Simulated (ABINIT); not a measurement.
# K2S (Fm-3m): G0W0 in ABINIT against the plane-wave cutoff, part 2 of 2

Aim: move the plane-wave cutoff of a G0W0 run on K2S (Fm-3m) over a wide range.

ABINIT 10.8.3; PBE and many-body steps on it, plane waves. Known limits of the many-body steps: not at the basis limit; coarse k mesh.

So far. Step 5 (Empty states on the mesh, 2×2×2 mesh, 57 bands): On this mesh the gap is 2.395 eV. Step 6 (Screening, 2×2×2 mesh, 53 bands, screening to 106.1 eV): Local fields lower ε∞ by 18 %. On a Γ-centred mesh this coarse the value itself is usually too large, while a short band sum pulls it down.

### Step 8. Screening, 2×2×2 mesh, 53 bands, screening to 106.1 eV

This step: RPA screening on PBE, plane waves, norm-conserving pseudopotentials.

run.abi

```
acell 3*1.0 Angstrom
rprim 
  -0.000000000000 3.695500000000 3.695500000000
  3.695500000000 -0.000000000000 3.695500000000
  3.695500000000 3.695500000000 -0.000000000000
ntypat 2
znucl 19 16
natom 3
typat 1 1 2
xred 
  0.250000000000 0.250000000000 0.250000000000
  0.750000000000 0.750000000000 0.750000000000
  0.000000000000 0.000000000000 0.000000000000
pp_dirpath "pseudos"
pseudos "K.upf, S.upf"
ecut 26
ngkpt 2 2 2
nshiftk 1
shiftk 0 0 0
kptopt 1
chksymbreak 0
istwfk *1
occopt 1
irdwfk 1
optdriver 3
nband 53
ecuteps 3.9
inclvkb 2
awtr 1
symchi 1
indata_prefix "in"
outdata_prefix "out"
tmpdata_prefix "tmp"
```

The run is started by

```bash
$ OMP_NUM_THREADS=1 mpirun -n 4 abinit run.abi > log
```

Numbers of over 12 decimals in the logs are rounded to 6 here.

The log of the run:

```text
.Version 10.8.3 of ABINIT. v10.8.2 released Aug 2026.

 Symmetries : space group Fm -3 m (#225); Bravais cF (face-center cubic)
[... echo of the input left out ...]
== DATASET  1 ==================================================================
-   mpi_nproc: 4, omp_nthreads: 1 (-1 if OMP is not activated)

--- !DatasetInfo
iteration_state: {dtset: 1, }
dimensions: {natom: 3, nkpt: 3, mband: 53, nsppol: 1, nspinor: 1, nspden: 1, mpw: 4338, }
cutoff_energies: {ecut:  26.0, pawecutdg:  -1.0, }
electrons: {nelect:   2.40000000E+01, charge:   0.00000000E+00, occopt:   1.00000000E+00, tsmear:   1.00000000E-02, }

 SCREENING: Calculation of the susceptibility and dielectric matrices

 Based on a program developped by R.W. Godby, V. Olevano, G. Onida, and L. Reining.
 Incorporated in ABINIT by V. Olevano, G.-M. Rignanese, and M. Torrent.
.Using double precision arithmetic ; gwpc =  8

[... cell and pseudopotentials left out ...]
--------------------------------------------------------------------------------

 ==== K-mesh for the wavefunctions ====
 Number of points in the irreducible wedge :     3
[... list of points left out ...]
 Together with 48 symmetry operations and time-reversal symmetry
 yields     8 points in the full Brillouin Zone.

 ==== Q-mesh for the screening function ====
 Number of points in the irreducible wedge :     3
[... list of points left out ...]
 Together with 48 symmetry operations and time-reversal symmetry
 yields     8 points in the full Brillouin Zone.

 setmesh: FFT mesh size selected  =    32x   32x   32
          total number of points  =        32768

 vcoul_init : cutoff-mode = AUXILIARY_FUNCTION
 q-points for optical limit:   1
     1)      0.000010    0.000020    0.000030

- screening: taking advantage of time-reversal symmetry
- Maximum band index for partially occupied states nbvw = 12
- Remaining bands to be divided among processors   nbcw = 41
- Number of bands treated by each node ~10

 Number of electrons calculated from density =   24.0000; Expected =   24.0000
 average of density, n =  0.035234
 r_s =    1.8923
 omega_plasma =   18.1067 [eV]

 calculating chi0 at frequencies [eV] :
  1    0.000000E+00    0.000000E+00
  2    0.000000E+00    1.810665E+01

--------------------------------------------------------------------------------
  q-point number  1        q = ( 0.000000, 0.000000, 0.000000) [r.l.u.]
--------------------------------------------------------------------------------
[... chi0 elements left out ...]
 For q-point:  0.000010 0.000020 0.000030
  dielectric constant =   3.4989
  dielectric constant without local fields =   4.2808

  Average fulfillment of the sum rule on Im[epsilon] for q-point    1 :     48.70  [%]
[... wings left out ...]
  q-point number  2        q = ( 0.500000, 0.000000, 0.000000) [r.l.u.]
--------------------------------------------------------------------------------
[... chi0 elements left out ...]
  Average fulfillment of the sum rule on Im[epsilon] for q-point    2 :     58.54  [%]

 [... 1 further q-points ...]
```

The job ended after 3.4 s (4 MPI ranks of Arm Neoverse V2, shared host; peak memory 0.53 GiB; 13 s of CPU time).

This step gave:

```
ε∞ with local fields, on this mesh, along the program's q direction : 3.499
the same without local fields                                       : 4.281
plasma frequency                                                    : 18.11 eV
plane waves in the screening matrix                                 : 259
```

### Step 9. 26 Ha

The self-energy is evaluated for the states that the input lists, and the levels follow from it, in one-shot runs by the linearised quasiparticle equation.

This step: G0W0 on PBE, plane waves, norm-conserving pseudopotentials.

Changes to run.abi since step 8:

```diff
@@ -24,8 +24,17 @@
 irdwfk 1
-optdriver 3
+optdriver 4
 nband 53
+gwcalctyp 0
+ecutsigx 26
+symsigma 1
+nkptgw 2
+kptgw 
+  0.5000000000 0.5000000000 0.0000000000
+  0.0000000000 0.0000000000 0.0000000000
+bdgw 
+  11 14
+  10 15
 ecuteps 3.9
-inclvkb 2
-awtr 1
-symchi 1
+irdscr 1
+ppmodel 1
 indata_prefix "in"
```

The log of the run:

```text
.Version 10.8.3 of ABINIT. v10.8.2 released Aug 2026.

 Symmetries : space group Fm -3 m (#225); Bravais cF (face-center cubic)
[... echo of the input left out ...]
== DATASET  1 ==================================================================
-   mpi_nproc: 4, omp_nthreads: 1 (-1 if OMP is not activated)

--- !DatasetInfo
iteration_state: {dtset: 1, }
dimensions: {natom: 3, nkpt: 3, mband: 53, nsppol: 1, nspinor: 1, nspden: 1, mpw: 4338, }
cutoff_energies: {ecut:  26.0, pawecutdg:  -1.0, }
electrons: {nelect:   2.40000000E+01, charge:   0.00000000E+00, occopt:   1.00000000E+00, tsmear:   1.00000000E-02, }

 SIGMA: Calculation of the GW corrections

 Based on a program developped by R.W. Godby, V. Olevano, G. Onida, and L. Reining.
 Incorporated in ABINIT by V. Olevano, G.-M. Rignanese, and M. Torrent.
.Using double precision arithmetic ; gwpc =  8

[... cell and pseudopotentials left out ...]
--------------------------------------------------------------------------------

 ==== K-mesh for the wavefunctions ====
 Number of points in the irreducible wedge :     3
[... list of points left out ...]
 Together with 48 symmetry operations and time-reversal symmetry
 yields     8 points in the full Brillouin Zone.

 ==== Q-mesh for screening function ====
 Number of points in the irreducible wedge :     3
[... list of points left out ...]
 Together with 48 symmetry operations and time-reversal symmetry
 yields     8 points in the full Brillouin Zone.

 vcoul_init : cutoff-mode = AUXILIARY_FUNCTION
 q-points for optical limit:   1
     1)      0.000010    0.000020    0.000030
 setmesh: FFT mesh size selected  =    45x   45x   45
          total number of points  =        91125

 Number of electrons calculated from density =   24.0000; Expected =   24.0000
[...]
number of omega for Sigma on real axis              0
 max omega for Sigma on real axis  [eV]           0.00
 zcut for avoiding poles [eV]                     0.10

 EPSILON^-1 parameters (SCR file):
 dimension of the eps^-1 matrix on file            259
 dimension of the eps^-1 matrix used               259
 number of plane-waves for wavefunctions          4285
 number of bands                                    53
 number of q-points in IBZ                           3
 number of frequencies                               2
 number of real frequencies                          1
 number of imag frequencies                          1

 matrix elements of self-energy operator (all in [eV])

 Perturbative Calculation

--- !SelfEnergy_ee
iteration_state: {dtset: 1, }
kpoint     : [   0.500,    0.500,    0.000, ]
spin       : 1
KS_gap     :    3.516
QP_gap     :    4.760
Delta_QP_KS:    1.243
data: !SigmaeeData |
     Band     E0 <VxcDFT>   SigX SigC(E0)      Z dSigC/dE  Sig(E)    E-E0       E
       11   1.681 -12.042 -15.038   2.262   0.788  -0.269 -12.620  -0.578   1.103
       12   1.681 -12.042 -15.038   2.262   0.788  -0.269 -12.620  -0.578   1.103
       13   5.197  -5.889  -2.504  -2.598   0.846  -0.182  -5.223   0.665   5.863
[...]
--- !SelfEnergy_ee
iteration_state: {dtset: 1, }
kpoint     : [   0.000,    0.000,    0.000, ]
spin       : 1
KS_gap     :    2.597
QP_gap     :    3.831
Delta_QP_KS:    1.233
data: !SigmaeeData |
     Band     E0 <VxcDFT>   SigX SigC(E0)      Z dSigC/dE  Sig(E)    E-E0       E
[...]
14   7.155  -8.969  -4.057  -2.661   0.838  -0.194  -7.083   1.886   9.041
       15   7.155  -8.969  -4.057  -2.661   0.838  -0.194  -7.083   1.886   9.041

== END DATASET(S) ==============================================================
================================================================================

 -outvars: echo values of variables after computation  --------
           etotal      0.0000000000E+00
            nband          53
             nkpt           3
          spgroup         225
 [... the other variables as echoed above ...]

 Calculation completed.
```

Elapsed: 3.9 s, on 4 MPI ranks; peak memory 0.63 GiB; 15 s of CPU time.

This step gave:

```yaml
g0w0_gap_on_the_points_computed: 3.636 eV
starting_gap_on_the_mesh: 2.396 eV
k_of_the_valence_top: 0.5, 0.5, 0
k_of_the_conduction_bottom: 0, 0, 0
z_at_the_valence_top: 0.788
z_at_the_conduction_bottom: 0.843
least_direct_g0w0_gap_on_the_computed_points: 3.831 eV
```

The gap on the mesh goes from 2.40 eV to 3.64 eV, a correction of +1.24 eV.

### Step 10. Screening, 2×2×2 mesh, 53 bands, screening to 106.1 eV

This step: RPA screening on PBE, plane waves, norm-conserving pseudopotentials.

Changes to run.abi since step 9:

```diff
@@ -15,3 +15,3 @@
 pseudos "K.upf, S.upf"
-ecut 26
+ecut 33
 ngkpt 2 2 2
@@ -24,17 +24,8 @@
 irdwfk 1
-optdriver 4
+optdriver 3
 nband 53
-gwcalctyp 0
-ecutsigx 26
-symsigma 1
-nkptgw 2
-kptgw 
-  0.5000000000 0.5000000000 0.0000000000
-  0.0000000000 0.0000000000 0.0000000000
-bdgw 
-  11 14
-  10 15
 ecuteps 3.9
-irdscr 1
-ppmodel 1
+inclvkb 2
+awtr 1
+symchi 1
 indata_prefix "in"
```

The log of the run:

```text
.Version 10.8.3 of ABINIT. v10.8.2 released Aug 2026.

 Symmetries : space group Fm -3 m (#225); Bravais cF (face-center cubic)
[... echo of the input left out ...]
== DATASET  1 ==================================================================
-   mpi_nproc: 4, omp_nthreads: 1 (-1 if OMP is not activated)

--- !DatasetInfo
iteration_state: {dtset: 1, }
dimensions: {natom: 3, nkpt: 3, mband: 53, nsppol: 1, nspinor: 1, nspden: 1, mpw: 6218, }
cutoff_energies: {ecut:  33.0, pawecutdg:  -1.0, }
[...]
--------------------------------------------------------------------------------
[... chi0 elements left out ...]
 For q-point:  0.000010 0.000020 0.000030
  dielectric constant =   3.5004
  dielectric constant without local fields =   4.2826

  Average fulfillment of the sum rule on Im[epsilon] for q-point    1 :     48.64  [%]
[... wings left out ...]
  q-point number  2        q = ( 0.500000, 0.000000, 0.000000) [r.l.u.]
--------------------------------------------------------------------------------
[... chi0 elements left out ...]
  Average fulfillment of the sum rule on Im[epsilon] for q-point    2 :     58.47  [%]

 [... 1 further q-points ...]
```

Run time: 4.2 s. Hardware: 4 MPI ranks; peak memory 0.65 GiB.

This step gave:

```yaml
eps_infinity_with_local_fields_on_this_mesh_along_the_program_s_q_direction: 3.500
the_same_without_local_fields: 4.283
plasma_frequency: 18.11 eV
plane_waves_in_the_screening_matrix: 259
```

### Step 11. 33 Ha

This step: G0W0 on PBE, plane waves, norm-conserving pseudopotentials.

Changes to run.abi since step 10:

```diff
@@ -24,8 +24,17 @@
 irdwfk 1
-optdriver 3
+optdriver 4
 nband 53
+gwcalctyp 0
+ecutsigx 33
+symsigma 1
+nkptgw 2
+kptgw 
+  0.5000000000 0.5000000000 0.0000000000
+  0.0000000000 0.0000000000 0.0000000000
+bdgw 
+  11 14
+  10 15
 ecuteps 3.9
-inclvkb 2
-awtr 1
-symchi 1
+irdscr 1
+ppmodel 1
 indata_prefix "in"
```

The log of the run:

```text
.Version 10.8.3 of ABINIT. v10.8.2 released Aug 2026.

 Symmetries : space group Fm -3 m (#225); Bravais cF (face-center cubic)
[... echo of the input left out ...]
== DATASET  1 ==================================================================
-   mpi_nproc: 4, omp_nthreads: 1 (-1 if OMP is not activated)

--- !DatasetInfo
iteration_state: {dtset: 1, }
dimensions: {natom: 3, nkpt: 3, mband: 53, nsppol: 1, nspinor: 1, nspden: 1, mpw: 6218, }
cutoff_energies: {ecut:  33.0, pawecutdg:  -1.0, }
[...]
Band     E0 <VxcDFT>   SigX SigC(E0)      Z dSigC/dE  Sig(E)    E-E0       E
[...]
14   7.147  -8.988  -4.067  -2.662   0.838  -0.194  -7.096   1.892   9.039
       15   7.147  -8.988  -4.067  -2.662   0.838  -0.194  -7.096   1.892   9.039

== END DATASET(S) ==============================================================
================================================================================

 -outvars: echo values of variables after computation  --------
           etotal      0.0000000000E+00
            nband          53
             nkpt           3
          spgroup         225
 [... the other variables as echoed above ...]

 Calculation completed.
```

Run time: 4.2 s. Hardware: 4 MPI ranks; peak memory 0.75 GiB.

Numbers from this step:

* G0W0 gap on the points computed: 3.634 eV
* starting gap on the mesh: 2.395 eV
* k of the valence top: 0.5, 0.5, 0
* k of the conduction bottom: 0, 0, 0
* least direct G0W0 gap on the computed points: 3.829 eV

Against the run before, the gap moves by −0.002 eV.

### Step 12. Screening, 2×2×2 mesh, 53 bands, screening to 106.1 eV

This step: RPA screening on PBE, plane waves, norm-conserving pseudopotentials.

Changes to run.abi since step 11:

```diff
@@ -15,3 +15,3 @@
 pseudos "K.upf, S.upf"
-ecut 33
+ecut 41
 ngkpt 2 2 2
@@ -24,17 +24,8 @@
 irdwfk 1
-optdriver 4
+optdriver 3
 nband 53
-gwcalctyp 0
-ecutsigx 33
-symsigma 1
-nkptgw 2
-kptgw 
-  0.5000000000 0.5000000000 0.0000000000
-  0.0000000000 0.0000000000 0.0000000000
-bdgw 
-  11 14
-  10 15
 ecuteps 3.9
-irdscr 1
-ppmodel 1
+inclvkb 2
+awtr 1
+symchi 1
 indata_prefix "in"
```

The log of the run:

```text
.Version 10.8.3 of ABINIT. v10.8.2 released Aug 2026.

 Symmetries : space group Fm -3 m (#225); Bravais cF (face-center cubic)
[... echo of the input left out ...]
== DATASET  1 ==================================================================
-   mpi_nproc: 4, omp_nthreads: 1 (-1 if OMP is not activated)

--- !DatasetInfo
iteration_state: {dtset: 1, }
dimensions: {natom: 3, nkpt: 3, mband: 53, nsppol: 1, nspinor: 1, nspden: 1, mpw: 8609, }
cutoff_energies: {ecut:  41.0, pawecutdg:  -1.0, }
[...]
--------------------------------------------------------------------------------
[... chi0 elements left out ...]
 For q-point:  0.000010 0.000020 0.000030
  dielectric constant =   3.5002
  dielectric constant without local fields =   4.2825

  Average fulfillment of the sum rule on Im[epsilon] for q-point    1 :     48.64  [%]
[... wings left out ...]
  q-point number  2        q = ( 0.500000, 0.000000, 0.000000) [r.l.u.]
--------------------------------------------------------------------------------
[... chi0 elements left out ...]
  Average fulfillment of the sum rule on Im[epsilon] for q-point    2 :     58.47  [%]

 [... 1 further q-points ...]
```

Run time: 5 s. Hardware: 4 MPI ranks; peak memory 0.7 GiB.

This step gave:

```yaml
eps_infinity_with_local_fields_on_this_mesh_along_the_program_s_q_direction: 3.500
the_same_without_local_fields: 4.282
plasma_frequency: 18.11 eV
plane_waves_in_the_screening_matrix: 259
```

### Step 13. 41 Ha

This step: G0W0 on PBE, plane waves, norm-conserving pseudopotentials.

Changes to run.abi since step 12:

```diff
@@ -24,8 +24,17 @@
 irdwfk 1
-optdriver 3
+optdriver 4
 nband 53
+gwcalctyp 0
+ecutsigx 41
+symsigma 1
+nkptgw 2
+kptgw 
+  0.5000000000 0.5000000000 0.0000000000
+  0.0000000000 0.0000000000 0.0000000000
+bdgw 
+  11 14
+  10 15
 ecuteps 3.9
-inclvkb 2
-awtr 1
-symchi 1
+irdscr 1
+ppmodel 1
 indata_prefix "in"
```

The log of the run:

```text
.Version 10.8.3 of ABINIT. v10.8.2 released Aug 2026.

 Symmetries : space group Fm -3 m (#225); Bravais cF (face-center cubic)
[... echo of the input left out ...]
== DATASET  1 ==================================================================
-   mpi_nproc: 4, omp_nthreads: 1 (-1 if OMP is not activated)

--- !DatasetInfo
iteration_state: {dtset: 1, }
dimensions: {natom: 3, nkpt: 3, mband: 53, nsppol: 1, nspinor: 1, nspden: 1, mpw: 8609, }
cutoff_energies: {ecut:  41.0, pawecutdg:  -1.0, }
[...]
Band     E0 <VxcDFT>   SigX SigC(E0)      Z dSigC/dE  Sig(E)    E-E0       E
[...]
14   7.147  -8.988  -4.068  -2.662   0.838  -0.194  -7.096   1.892   9.039
       15   7.147  -8.988  -4.068  -2.662   0.838  -0.194  -7.096   1.892   9.039

== END DATASET(S) ==============================================================
================================================================================

 -outvars: echo values of variables after computation  --------
           etotal      0.0000000000E+00
            nband          53
             nkpt           3
          spgroup         225
 [... the other variables as echoed above ...]

 Calculation completed.
```

Run time: 4.7 s. Hardware: 4 MPI ranks; peak memory 0.83 GiB; 18 s of CPU time.

This step gave:

- G0W0 gap on the points computed: 3.633 eV
- starting gap on the mesh: 2.395 eV
- k of the valence top: 0.5, 0.5, 0
- k of the conduction bottom: 0, 0, 0
- least direct G0W0 gap on the computed points: 3.829 eV

Against the run before, the gap moves by −0.001 eV.

### Step 14. Side by side

Times are wall times on 4 MPI ranks of Arm Neoverse V2, shared host, good to a factor of about two. A run's time includes the screening step that it read.

```tsv
run	mesh	bands	screening cutoff (eV)	DFT gap (eV)	gap on the mesh (eV)	direct (eV)	ε∞ used	time
20 Ha	2×2×2	53	106.1	2.404	3.652	3.844	3.49	6.7 s
26 Ha	2×2×2	53	106.1	2.396	3.636	3.831	3.50	7.2 s
33 Ha	2×2×2	53	106.1	2.395	3.634	3.829	3.50	8.4 s
41 Ha	2×2×2	53	106.1	2.395	3.633	3.829	3.50	9.7 s
```

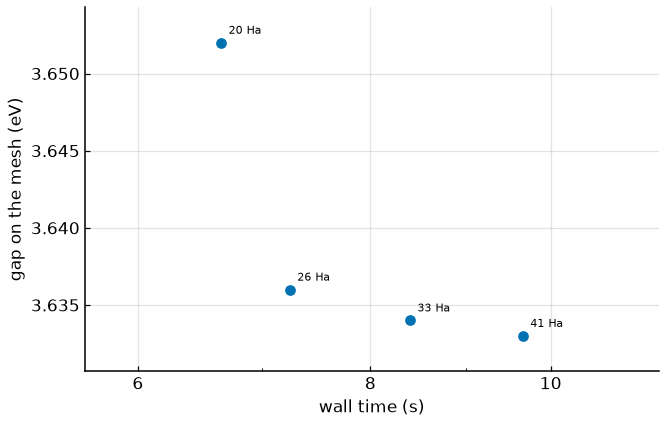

Result against wall time.

### Step 15. Outcome

| Quantity | Value |
| --- | --- |
| 20 Ha | 3.652 eV |
| 26 Ha | 3.636 eV |
| 33 Ha | 3.634 eV |
| 41 Ha | 3.633 eV |
| known limits | not at the basis limit; coarse k mesh |

The setting moved: plane-wave cutoff. From 20 Ha to 41 Ha the gap moves by −0.02 eV. It holds to 0.03 eV from 20 Ha on. Bands and screening cutoff are coupled, so a series along one setting does not show full convergence. Bands and cutoff are finite, so the gap is not at the basis limit. The miss can reach some tenths of an eV and take either sign; the mesh is an error of its own. In the G0W0 runs levels were corrected at 2 k points alone, so a gap called «on the mesh» is the least over those, and an edge elsewhere would be missed. The 2×2×2 mesh is coarse for this cell, which bears on the long-range parts of exchange and screening.

[Paths, hosts, dates, memory and timing lines, banners, echoed tables and standing remarks are left out of the program output.]

[Logs are printed without paths, hosts, clocks, repeated set-up lines and the standing remarks that a program may print on its own settings, such as how far it seeks lower states.]

[Runs of the session that timed out or met a known fault of the program may be left out.]

[Hosts, paths, dates, database ids (printed as entryN), source tags and the programs' standing remarks are cut or masked in the printed files.]

[G0W0 gaps are taken among the corrected bands and points alone; a level outside them can change the order at an edge.]

[Where the unnamed code stands beside ABINIT at settings called matched, ABINIT's density can come from a denser mesh and the files from another edition; pairs whose starting gaps differed by over 0.03 eV were left out, so agreement reads better than it is.]
